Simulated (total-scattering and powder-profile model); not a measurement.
# SrCrO₃ on a powder diffractometer, simulated

SrCrO₃ in the cubic space group Pm3̄m, a = 3.893 Å (computed by DFT). The scan is simulated, not measured: kinematic lines for Cu Kα₁ radiation, an instrument's peak width, crystallites of 25 nm and a microstrain of 0.1 %, a background and counting noise; each point is the mean of four steps.

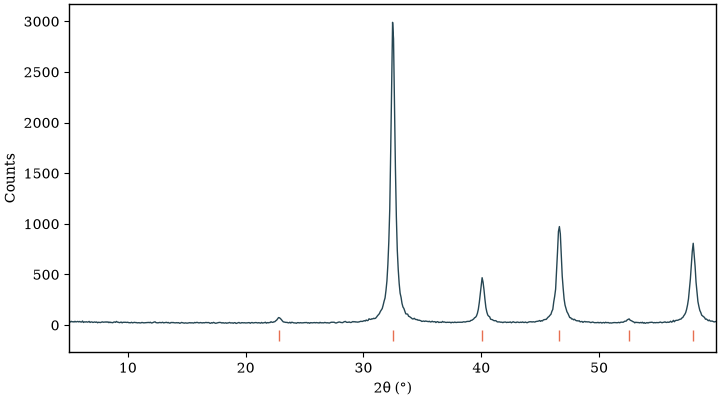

The ticks mark the lines that reach 0.4 % of the strongest; all four that reach 3 % of the strongest form maxima of their own. The highest peak, at 32.49°, is (110) with d = 2.753 Å.
